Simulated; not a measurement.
**BNH (doublet): the correlation ladder at distance B1–N2 = 2.704 Å, 6-31G**

How much of the correlation energy of BNH (doublet) does each wave-function method recover here?

Program: an electronic-structure code, Gaussian basis. Level of theory: 6-31G, core rule «outside noble gas», up to 2 orbitals frozen. These are calculated values, not measurements.

The runs, in order: UHF; CCSD(T) on natural orbitals of UHF; CCSD(T) on UHF; BCCD(T) on natural orbitals of UHF; CISD; CCSDT(Q) on natural orbitals of UHF; CCSDT(Q) on UHF; CISDTQ; CCSDTQ on natural orbitals of UHF; CASSCF and MRCISD+Q, 3 electrons in 3 orbitals; CASSCF and NEVPT2, 3 electrons in 3 orbitals; CASSCF and MRCISD+Q, 9 electrons in 9 orbitals; CASSCF and NEVPT2, 9 electrons in 9 orbitals; Full CI.

24 further runs of the same task are left out: 5 for a known fault of the program, 16 that didn't finish, 3 set aside as unsound or not needed.

### 1 The geometry

The geometry derives from a PBE0/def2-TZVP stationary point (not a proven minimum). One bond is set to the value named and the two fragments are kept rigid.

3 atoms, charge 0, spin multiplicity 2.

Atoms are counted from 1 here; the program's logs count them from 0.

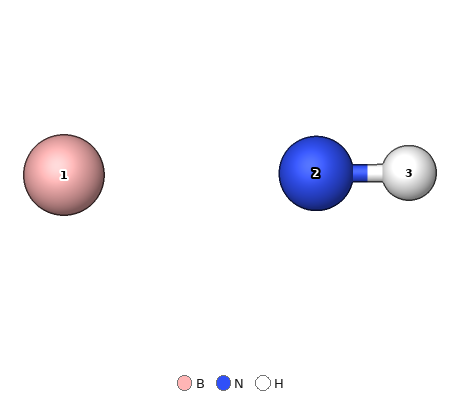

The geometry (boron pink, nitrogen blue, hydrogen white); atoms are numbered from 1 in the order of the file.

In the tables R marks a restricted open-shell determinant and U an unrestricted one; 'pair' is the active space of 3 electrons in 3 orbitals; 'valence' is the active space of 9 electrons in 9 orbitals; energies count from the table's Hartree-Fock row.

### 2 UHF

File in.yaml:

```yaml
crystal:
  periodic: [false, false, false]
  atoms:
    - {symbol: B, position_ang: [0.000000, 0.000000, 2.133546]}
    - {symbol: N, position_ang: [0.000000, 0.000000, -0.570454]}
    - {symbol: H, position_ang: [0.000000, 0.000000, -1.563093]}
basis:
  gaussian: {orbitals: 6-31G}
magnetization: {spin_polarized: true, initial_magnetization: 1}
hamiltonian: {xc: hf}
output: {orbitals: {seedname: orbitals}}
```

The run is started by

```console
dft run in.yaml --threads 1 --pin off --events-out ev --progress --plain --max-ram 2393MiB
```

The program printed:

```text
Functional definition: HF
  name "HF"
  cite "Fock, Z. Phys. 61, 126 (1930) doi:10.1007/BF01340294"
  parent pbe
  exchange = exact_x
  correlation = 0
290 factors; integrals over basis functions are off by at most 3.7e-4 eV
mean field evaluation 1: about -2156.1017 eV, gradient 2.1e1 eV
mean field evaluation 2: about -2156.1021 eV, gradient 2.1e1 eV
mean field evaluation 4: about -2159.2342 eV, gradient 3.1e0 eV
mean field evaluation 8: about -2159.0969 eV, gradient 1.6e0 eV
mean field evaluation 16: about -2162.2981 eV, gradient 4.5e-2 eV
mean field evaluation 32: about -2161.5751 eV, gradient 3.0e0 eV
mean field evaluation 64: about -2152.2690 eV, gradient 1.4e1 eV
mean field evaluation 96: about -2161.2135 eV, gradient 9.3e-1 eV
mean field evaluation 128: about -2161.1806 eV, gradient 2.2e-1 eV
mean field evaluation 160: about -2161.2263 eV, gradient 1.2e-1 eV
mean field evaluation 192: about -2159.0506 eV, gradient 2.0e0 eV
mean field evaluation 224: about -2161.2272 eV, gradient 5.6e-4 eV
mean field evaluation 256: about -2158.6576 eV, gradient 9.0e0 eV
mean field -2162.29808217 eV, -79.4629888616 hartree, gradient 2.6e-5 eV, S^2 1.755623; 13 other end points of the search recorded, 0 dependent functions left out
reference -2162.29808217 eV, -79.4629888616 hartree; 7, 6 occupied and 13, 14 virtual orbitals, 290 factors
Total energy: -2162.29808217 eV, -79.4629888616 hartree
```

It took 0.33 s on 1 thread of Arm Neoverse V2, shared host.

From the report: ⟨S²⟩ of the determinant 1.756 (pure doublet: 0.75). The determinant is far from a pure spin state, so its energy mixes those of several spin states (harmless only where they are near-degenerate, as at dissociation).

### 3 CCSD(T) on natural orbitals of UHF

Changes to in.yaml since step 2:

```diff
@@ -8,4 +8,3 @@
   gaussian: {orbitals: 6-31G}
-magnetization: {spin_polarized: true, initial_magnetization: 1}
-hamiltonian: {xc: hf}
-output: {orbitals: {seedname: orbitals}}
+magnetization: {spin_polarized: false, initial_magnetization: 1}
+correlation: {method: ccsd_t, electrons: outside_noble_gas}
```

Launched as before.

The program printed, cut to the lines that bear on the results:

```text
Functional definition: HF
  name "HF"
  cite "Fock, Z. Phys. 61, 126 (1930) doi:10.1007/BF01340294"
  parent pbe
[...]
290 factors; integrals over basis functions are off by at most 3.7e-4 eV
[...]
mean field -2159.41237189 eV, -79.3569409648 hartree, gradient 1.6e-6 eV, S^2 0.750000; 18 other end points of the search recorded, 0 dependent functions left out
[...]
determinant -2159.41237189 eV, -79.3569409648 hartree, with singles and doubles -2163.09980616 eV, -79.4924516747 hartree
determinant -2159.29435910 eV, -79.3526040747 hartree, with singles and doubles -2162.88904018 eV, -79.4847061676 hartree
determinant -2159.06554914 eV, -79.3441954636 hartree, with singles and doubles -2164.29079805 eV, -79.5362198193 hartree
determinant -2158.81707424 eV, -79.3350641796 hartree, with singles and doubles -2162.46957151 eV, -79.4692909787 hartree
[...]
determinant -2159.06554914 eV, -79.3441954636 hartree, with singles and doubles -2165.18711787 eV, -79.5691589653 hartree
the reference fills the natural orbitals of an unrestricted determinant, so it is not stationary
unrestricted determinant -2162.29808217 eV, -79.4629888616 hartree, S^2 1.7556
2 core orbitals not correlated: weight in the atoms' cores, before any rotation towards them, 1.000 or more for the frozen orbitals, at most 0.000 for the correlated occupied ones
reference -2157.35979344 eV, -79.2815100979 hartree; 5, 4 occupied and 13, 14 virtual orbitals, 290 factors
second order -5.90216680 eV of doubles, -1.55306803 eV of singles
cycle   1  -7.90738963 eV  change    1.9e-6 eV  update   2.3e-6
[...]
cycle   4  -7.90737794 eV  change    6.2e-7 eV  update   8.3e-7
perturbative correction -0.11095565 eV, -0.0040775451 hartree
WARN: the results are in doubt because among natural orbitals the method converges to other amplitudes
Total energy: -2165.37812703 eV, -79.5761784225 hartree
In doubt: among natural orbitals the method converges to other amplitudes
```

Run time: 1.1 s. Hardware: 1 thread of Arm Neoverse V2, shared host.

From the report: correlation -8.0183 eV; T1 0.237; largest double amplitude 0.20. Mind the lines of doubt at the end of the log.

### 4 CCSD(T) on UHF

Changes to in.yaml since step 3:

```diff
@@ -8,3 +8,3 @@
   gaussian: {orbitals: 6-31G}
-magnetization: {spin_polarized: false, initial_magnetization: 1}
+magnetization: {spin_polarized: true, initial_magnetization: 1}
 correlation: {method: ccsd_t, electrons: outside_noble_gas}
```

Launched as before.

The program printed, cut to the lines that bear on the results:

```text
Functional definition: HF
  name "HF"
  cite "Fock, Z. Phys. 61, 126 (1930) doi:10.1007/BF01340294"
  parent pbe
[...]
290 factors; integrals over basis functions are off by at most 3.7e-4 eV
[...]
mean field -2162.29808217 eV, -79.4629888616 hartree, gradient 2.2e-6 eV, S^2 1.755623; 28 other end points of the search recorded, 0 dependent functions left out
determinant -2162.29808217 eV, -79.4629888616 hartree, with singles and doubles -2165.32767559 eV, -79.5743243660 hartree
determinant -2161.67278246 eV, -79.4400095209 hartree, with singles and doubles -2164.69530813 eV, -79.5510852905 hartree
determinant -2161.22721386 eV, -79.4236351769 hartree, with singles and doubles -2164.76233148 eV, -79.5535483533 hartree
determinant -2161.18320629 eV, -79.4220179286 hartree, with singles and doubles -2164.70647256 eV, -79.5514955757 hartree
[...]
determinant -2159.42146896 eV, -79.3572752758 hartree, with singles and doubles -2163.10081607 eV, -79.4924887882 hartree
determinant -2159.30354943 eV, -79.3529418131 hartree, with singles and doubles -2162.88764802 eV, -79.4846550067 hartree
determinant -2159.10018369 eV, -79.3454682599 hartree, with singles and doubles -2163.77145955 eV, -79.5171344815 hartree
determinant -2158.83036977 eV, -79.3355527812 hartree, with singles and doubles -2162.46971189 eV, -79.4692961375 hartree
2 core orbitals not correlated: weight in the atoms' cores, before any rotation towards them, 1.000 or more for the frozen orbitals, at most 0.000 for the correlated occupied ones
reference -2162.29808217 eV, -79.4629888616 hartree; 5, 4 occupied and 13, 14 virtual orbitals, 290 factors
second order -2.16292409 eV of doubles, -0.00000000 eV of singles
cycle   1  -3.02868764 eV  change    9.1e-4 eV  update   2.8e-3
[...]
cycle  18  -3.03395342 eV  change    7.3e-6 eV  update   7.8e-6
perturbative correction -0.03481616 eV, -0.0012794703 hartree
Total energy: -2165.36685175 eV, -79.5757640635 hartree
```

Run time: 1.4 s. Hardware: 1 thread of Arm Neoverse V2, shared host.

From the report: ⟨S²⟩ of the determinant 1.756 (pure doublet: 0.75); correlation -3.0688 eV; T1 0.023; largest double amplitude 0.11. The determinant is far from a pure spin state, so its energy mixes those of several spin states (harmless only where they are near-degenerate, as at dissociation).

### 5 BCCD(T) on natural orbitals of UHF

Changes to in.yaml since step 4:

```diff
@@ -8,3 +8,3 @@
   gaussian: {orbitals: 6-31G}
-magnetization: {spin_polarized: true, initial_magnetization: 1}
-correlation: {method: ccsd_t, electrons: outside_noble_gas}
+magnetization: {spin_polarized: false, initial_magnetization: 1}
+correlation: {method: bccd_t, electrons: outside_noble_gas}
```

Launched as before.

The program printed, cut to the lines that bear on the results:

```text
Functional definition: HF
  name "HF"
  cite "Fock, Z. Phys. 61, 126 (1930) doi:10.1007/BF01340294"
  parent pbe
[...]
290 factors; integrals over basis functions are off by at most 3.7e-4 eV
[...]
mean field -2159.41237189 eV, -79.3569409648 hartree, gradient 1.6e-6 eV, S^2 0.750000; 18 other end points of the search recorded, 0 dependent functions left out
[...]
determinant -2159.41237189 eV, -79.3569409648 hartree, with singles and doubles -2163.09980616 eV, -79.4924516747 hartree
determinant -2159.29435910 eV, -79.3526040747 hartree, with singles and doubles -2162.88904018 eV, -79.4847061676 hartree
determinant -2159.06554914 eV, -79.3441954636 hartree, with singles and doubles -2164.29079805 eV, -79.5362198193 hartree
determinant -2158.81707424 eV, -79.3350641796 hartree, with singles and doubles -2162.46957151 eV, -79.4692909787 hartree
[...]
determinant -2157.35979344 eV, -79.2815100979 hartree, with singles and doubles -2165.26718499 eV, -79.5721013777 hartree
determinant -2159.06554914 eV, -79.3441954636 hartree, with singles and doubles -2165.18711787 eV, -79.5691589653 hartree
the reference fills the natural orbitals of an unrestricted determinant, so it is not stationary
unrestricted determinant -2162.29808217 eV, -79.4629888616 hartree, S^2 1.7556
2 core orbitals not correlated: weight in the atoms' cores, before any rotation towards them, 1.000 or more for the frozen orbitals, at most 0.000 for the correlated occupied ones
reference -2157.35979344 eV, -79.2815100979 hartree; 5, 4 occupied and 13, 14 virtual orbitals, 290 factors
second order -5.90216680 eV of doubles, -1.55306803 eV of singles
cycle   1  -8.13279402 eV  change   -2.3e-1 eV  update   6.2e-2
[...]
cycle  28  -7.96569861 eV  change    6.3e-7 eV  update   2.2e-6
perturbative correction -0.04044355 eV, -0.0014862730 hartree
WARN: these amplitudes may be one of several solutions (largest doubles amplitude 0.10, level shift 9.08 eV)
Total energy: -2165.36593560 eV, -79.5757303954 hartree
```

It took 1.3 s on 1 thread of Arm Neoverse V2, shared host.

From the report: correlation -8.0061 eV; largest double amplitude 0.10. The report flags that the cluster equations may have other roots.

### 6 CISD

Changes to in.yaml since step 5:

```diff
@@ -9,2 +9,2 @@
 magnetization: {spin_polarized: false, initial_magnetization: 1}
-correlation: {method: bccd_t, electrons: outside_noble_gas}
+correlation: {active_space: {ras: {orbitals: [4, 1, 13], electrons: 9, max_holes: 2, max_particles: 2}, fixed_orbitals: true}}
```

Same command.

The program printed:

```text
Functional definition: HF
  name "HF"
  cite "Fock, Z. Phys. 61, 126 (1930) doi:10.1007/BF01340294"
  parent pbe
  exchange = exact_x
  correlation = 0
290 factors; integrals over basis functions are off by at most 3.7e-4 eV
mean field evaluation 1: about -2156.1397 eV, gradient 2.9e1 eV
mean field evaluation 2: about -2156.1399 eV, gradient 2.9e1 eV
mean field evaluation 4: about -2157.7443 eV, gradient 2.1e1 eV
mean field evaluation 8: about -2159.4126 eV, gradient 3.4e-1 eV
mean field evaluation 16: about -2158.2583 eV, gradient 1.3e1 eV
mean field evaluation 32: about -2159.4124 eV, gradient 1.5e-6 eV
mean field evaluation 64: about -2159.3699 eV, gradient 1.3e0 eV
mean field evaluation 96: about -2158.8178 eV, gradient 4.5e-1 eV
mean field evaluation 128: about -2159.2944 eV, gradient 1.3e-6 eV
mean field -2159.41237189 eV, -79.3569409648 hartree, gradient 1.6e-6 eV, S^2 0.750000; 16 other end points of the search recorded, 0 dependent functions left out
reference -2159.41237189 eV, -79.3569409648 hartree; 7, 6 occupied and 13, 14 virtual orbitals, 290 factors
state -2162.88709870 eV, -79.4846348197 hartree
Total energy: -2162.88709870 eV, -79.4846348197 hartree
```

It took 0.6 s on 1 thread of Arm Neoverse V2, shared host.

From the report: 1,406 determinants.

### 7 CCSDT(Q) on natural orbitals of UHF

Changes to in.yaml since step 6:

```diff
@@ -9,2 +9,2 @@
 magnetization: {spin_polarized: false, initial_magnetization: 1}
-correlation: {active_space: {ras: {orbitals: [4, 1, 13], electrons: 9, max_holes: 2, max_particles: 2}, fixed_orbitals: true}}
+correlation: {method: ccsdt_q, electrons: outside_noble_gas}
```

Launched as before.

The program printed, cut to the lines that bear on the results:

```text
Functional definition: HF
  name "HF"
  cite "Fock, Z. Phys. 61, 126 (1930) doi:10.1007/BF01340294"
  parent pbe
[...]
446 factors; integrals over basis functions are off by at most 6.5e-8 eV
[...]
mean field -2159.41237437 eV, -79.3569410558 hartree, gradient 1.6e-6 eV, S^2 0.750000; 18 other end points of the search recorded, 0 dependent functions left out
[...]
determinant -2159.41237437 eV, -79.3569410558 hartree, with singles and doubles -2163.09983273 eV, -79.4924526510 hartree
determinant -2159.29436894 eV, -79.3526044362 hartree, with singles and doubles -2162.88906561 eV, -79.4847071023 hartree
determinant -2159.06552883 eV, -79.3441947172 hartree, with singles and doubles -2164.29071692 eV, -79.5362168378 hartree
determinant -2158.81707369 eV, -79.3350641592 hartree, with singles and doubles -2162.46958606 eV, -79.4692915133 hartree
[...]
determinant -2157.35974668 eV, -79.2815083796 hartree, with singles and doubles -2165.26719301 eV, -79.5721016723 hartree
determinant -2159.06552883 eV, -79.3441947172 hartree, with singles and doubles -2165.18712376 eV, -79.5691591816 hartree
the reference fills the natural orbitals of an unrestricted determinant, so it is not stationary
unrestricted determinant -2162.29807330 eV, -79.4629885357 hartree, S^2 1.7556
2 core orbitals not correlated: weight in the atoms' cores, before any rotation towards them, 1.000 or more for the frozen orbitals, at most 0.000 for the correlated occupied ones
reference -2157.35974668 eV, -79.2815083796 hartree; 5, 4 occupied and 13, 14 virtual orbitals, 446 factors
second order -5.90224103 eV of doubles, -1.55308930 eV of singles
cycle   1  -7.90744351 eV  change    2.8e-6 eV  update   2.6e-2
[...]
cycle  57  -8.04380759 eV  change   -2.5e-7 eV  update   1.3e-7
perturbative correction -0.03035179 eV, -0.0011154076 hartree
WARN: these amplitudes may be one of several solutions (largest doubles amplitude 0.62, level shift 9.08 eV)
Total energy: -2165.43390606 eV, -79.5782282639 hartree
```

Wall time 4.4 s (1 thread of Arm Neoverse V2, shared host).

From the report: correlation -8.0742 eV; T1 0.096; largest double amplitude 0.62. The report flags that the cluster equations may have other roots.

### 8 CCSDT(Q) on UHF

Changes to in.yaml since step 7:

```diff
@@ -8,3 +8,3 @@
   gaussian: {orbitals: 6-31G}
-magnetization: {spin_polarized: false, initial_magnetization: 1}
+magnetization: {spin_polarized: true, initial_magnetization: 1}
 correlation: {method: ccsdt_q, electrons: outside_noble_gas}
```

Same command.

The program printed, cut to the lines that bear on the results:

```text
Functional definition: HF
  name "HF"
  cite "Fock, Z. Phys. 61, 126 (1930) doi:10.1007/BF01340294"
  parent pbe
[...]
446 factors; integrals over basis functions are off by at most 6.5e-8 eV
[...]
mean field -2162.29807330 eV, -79.4629885357 hartree, gradient 2.2e-6 eV, S^2 1.755623; 26 other end points of the search recorded, 0 dependent functions left out
determinant -2162.29807330 eV, -79.4629885357 hartree, with singles and doubles -2165.32767305 eV, -79.5743242726 hartree
determinant -2161.67277047 eV, -79.4400090803 hartree, with singles and doubles -2164.69530576 eV, -79.5510852035 hartree
determinant -2161.22721855 eV, -79.4236353495 hartree, with singles and doubles -2164.76234523 eV, -79.5535488588 hartree
determinant -2161.18321681 eV, -79.4220183150 hartree, with singles and doubles -2164.70648236 eV, -79.5514959359 hartree
[...]
determinant -2159.42147148 eV, -79.3572753686 hartree, with singles and doubles -2163.10083687 eV, -79.4924895525 hartree
determinant -2159.30355929 eV, -79.3529421753 hartree, with singles and doubles -2162.88767449 eV, -79.4846559794 hartree
determinant -2159.10016666 eV, -79.3454676342 hartree, with singles and doubles -2163.77141178 eV, -79.5171327259 hartree
determinant -2158.83036923 eV, -79.3355527613 hartree, with singles and doubles -2162.46972637 eV, -79.4692966694 hartree
2 core orbitals not correlated: weight in the atoms' cores, before any rotation towards them, 1.000 or more for the frozen orbitals, at most 0.000 for the correlated occupied ones
reference -2162.29807330 eV, -79.4629885357 hartree; 5, 4 occupied and 13, 14 virtual orbitals, 446 factors
second order -2.16295325 eV of doubles, -0.00000000 eV of singles
cycle   1  -2.66405061 eV  change   -5.0e-1 eV  update   7.1e-2
[...]
cycle  56  -3.11139264 eV  change   -1.6e-7 eV  update   1.1e-7
perturbative correction -0.00876393 eV, -0.0003220685 hartree
Total energy: -2165.41822987 eV, -79.5776521745 hartree
```

Run time: 4.5 s. Hardware: 1 thread of Arm Neoverse V2, shared host.

From the report: ⟨S²⟩ of the determinant 1.756 (pure doublet: 0.75); correlation -3.1202 eV; T1 0.042; largest double amplitude 0.39. The determinant is far from a pure spin state, so its energy mixes those of several spin states (harmless only where they are near-degenerate, as at dissociation).

### 9 CISDTQ

Changes to in.yaml since step 8:

```diff
@@ -8,3 +8,3 @@
   gaussian: {orbitals: 6-31G}
-magnetization: {spin_polarized: true, initial_magnetization: 1}
-correlation: {method: ccsdt_q, electrons: outside_noble_gas}
+magnetization: {spin_polarized: false, initial_magnetization: 1}
+correlation: {active_space: {ras: {orbitals: [4, 1, 13], electrons: 9, max_holes: 4, max_particles: 4}, fixed_orbitals: true}}
```

Same command.

The program printed:

```text
Functional definition: HF
  name "HF"
  cite "Fock, Z. Phys. 61, 126 (1930) doi:10.1007/BF01340294"
  parent pbe
  exchange = exact_x
  correlation = 0
290 factors; integrals over basis functions are off by at most 3.7e-4 eV
mean field evaluation 1: about -2156.1397 eV, gradient 2.9e1 eV
mean field evaluation 2: about -2156.1399 eV, gradient 2.9e1 eV
mean field evaluation 4: about -2157.7443 eV, gradient 2.1e1 eV
mean field evaluation 8: about -2159.4126 eV, gradient 3.4e-1 eV
mean field evaluation 16: about -2158.2583 eV, gradient 1.3e1 eV
mean field evaluation 32: about -2159.4124 eV, gradient 1.5e-6 eV
mean field evaluation 64: about -2159.3699 eV, gradient 1.3e0 eV
mean field evaluation 96: about -2158.8178 eV, gradient 4.5e-1 eV
mean field evaluation 128: about -2159.2944 eV, gradient 1.3e-6 eV
mean field -2159.41237189 eV, -79.3569409648 hartree, gradient 1.6e-6 eV, S^2 0.750000; 16 other end points of the search recorded, 0 dependent functions left out
reference -2159.41237189 eV, -79.3569409648 hartree; 7, 6 occupied and 13, 14 virtual orbitals, 290 factors
state -2165.30392599 eV, -79.5734515844 hartree
Total energy: -2165.30392599 eV, -79.5734515844 hartree
```

It took 12 s on 1 thread of Arm Neoverse V2, shared host.

From the report: 252,359 determinants.

### 10 CCSDTQ on natural orbitals of UHF

Changes to in.yaml since step 9:

```diff
@@ -9,2 +9,2 @@
 magnetization: {spin_polarized: false, initial_magnetization: 1}
-correlation: {active_space: {ras: {orbitals: [4, 1, 13], electrons: 9, max_holes: 4, max_particles: 4}, fixed_orbitals: true}}
+correlation: {method: ccsdtq, electrons: outside_noble_gas}
```

Launched as before.

The program printed, cut to the lines that bear on the results:

```text
Functional definition: HF
  name "HF"
  cite "Fock, Z. Phys. 61, 126 (1930) doi:10.1007/BF01340294"
  parent pbe
[...]
446 factors; integrals over basis functions are off by at most 6.5e-8 eV
[...]
mean field -2159.41237437 eV, -79.3569410558 hartree, gradient 1.6e-6 eV, S^2 0.750000; 18 other end points of the search recorded, 0 dependent functions left out
[...]
determinant -2159.41237437 eV, -79.3569410558 hartree, with singles and doubles -2163.09983273 eV, -79.4924526510 hartree
determinant -2159.29436894 eV, -79.3526044362 hartree, with singles and doubles -2162.88906561 eV, -79.4847071023 hartree
determinant -2159.06552883 eV, -79.3441947172 hartree, with singles and doubles -2164.29071692 eV, -79.5362168378 hartree
determinant -2158.81707369 eV, -79.3350641592 hartree, with singles and doubles -2162.46958606 eV, -79.4692915133 hartree
[...]
determinant -2157.35974668 eV, -79.2815083796 hartree, with singles and doubles -2165.26719301 eV, -79.5721016723 hartree
determinant -2159.06552883 eV, -79.3441947172 hartree, with singles and doubles -2165.18712376 eV, -79.5691591816 hartree
the reference fills the natural orbitals of an unrestricted determinant, so it is not stationary
unrestricted determinant -2162.29807330 eV, -79.4629885357 hartree, S^2 1.7556
2 core orbitals not correlated: weight in the atoms' cores, before any rotation towards them, 1.000 or more for the frozen orbitals, at most 0.000 for the correlated occupied ones
reference -2157.35974668 eV, -79.2815083796 hartree; 5, 4 occupied and 13, 14 virtual orbitals, 446 factors
second order -5.90224103 eV of doubles, -1.55308930 eV of singles
cycle   1  -7.90744351 eV  change    2.8e-6 eV  update   2.6e-2
[...]
cycle  65  -8.05904559 eV  change   -1.7e-8 eV  update   8.4e-8
WARN: these amplitudes may be one of several solutions (largest doubles amplitude 0.61, level shift 9.08 eV)
Total energy: -2165.41879227 eV, -79.5776728424 hartree
```

It took 1.9 min on 1 thread of Arm Neoverse V2, shared host.

From the report: correlation -8.0590 eV; T1 0.093; largest double amplitude 0.61. The report flags that the cluster equations may have other roots.

[end of part 1 of 2]
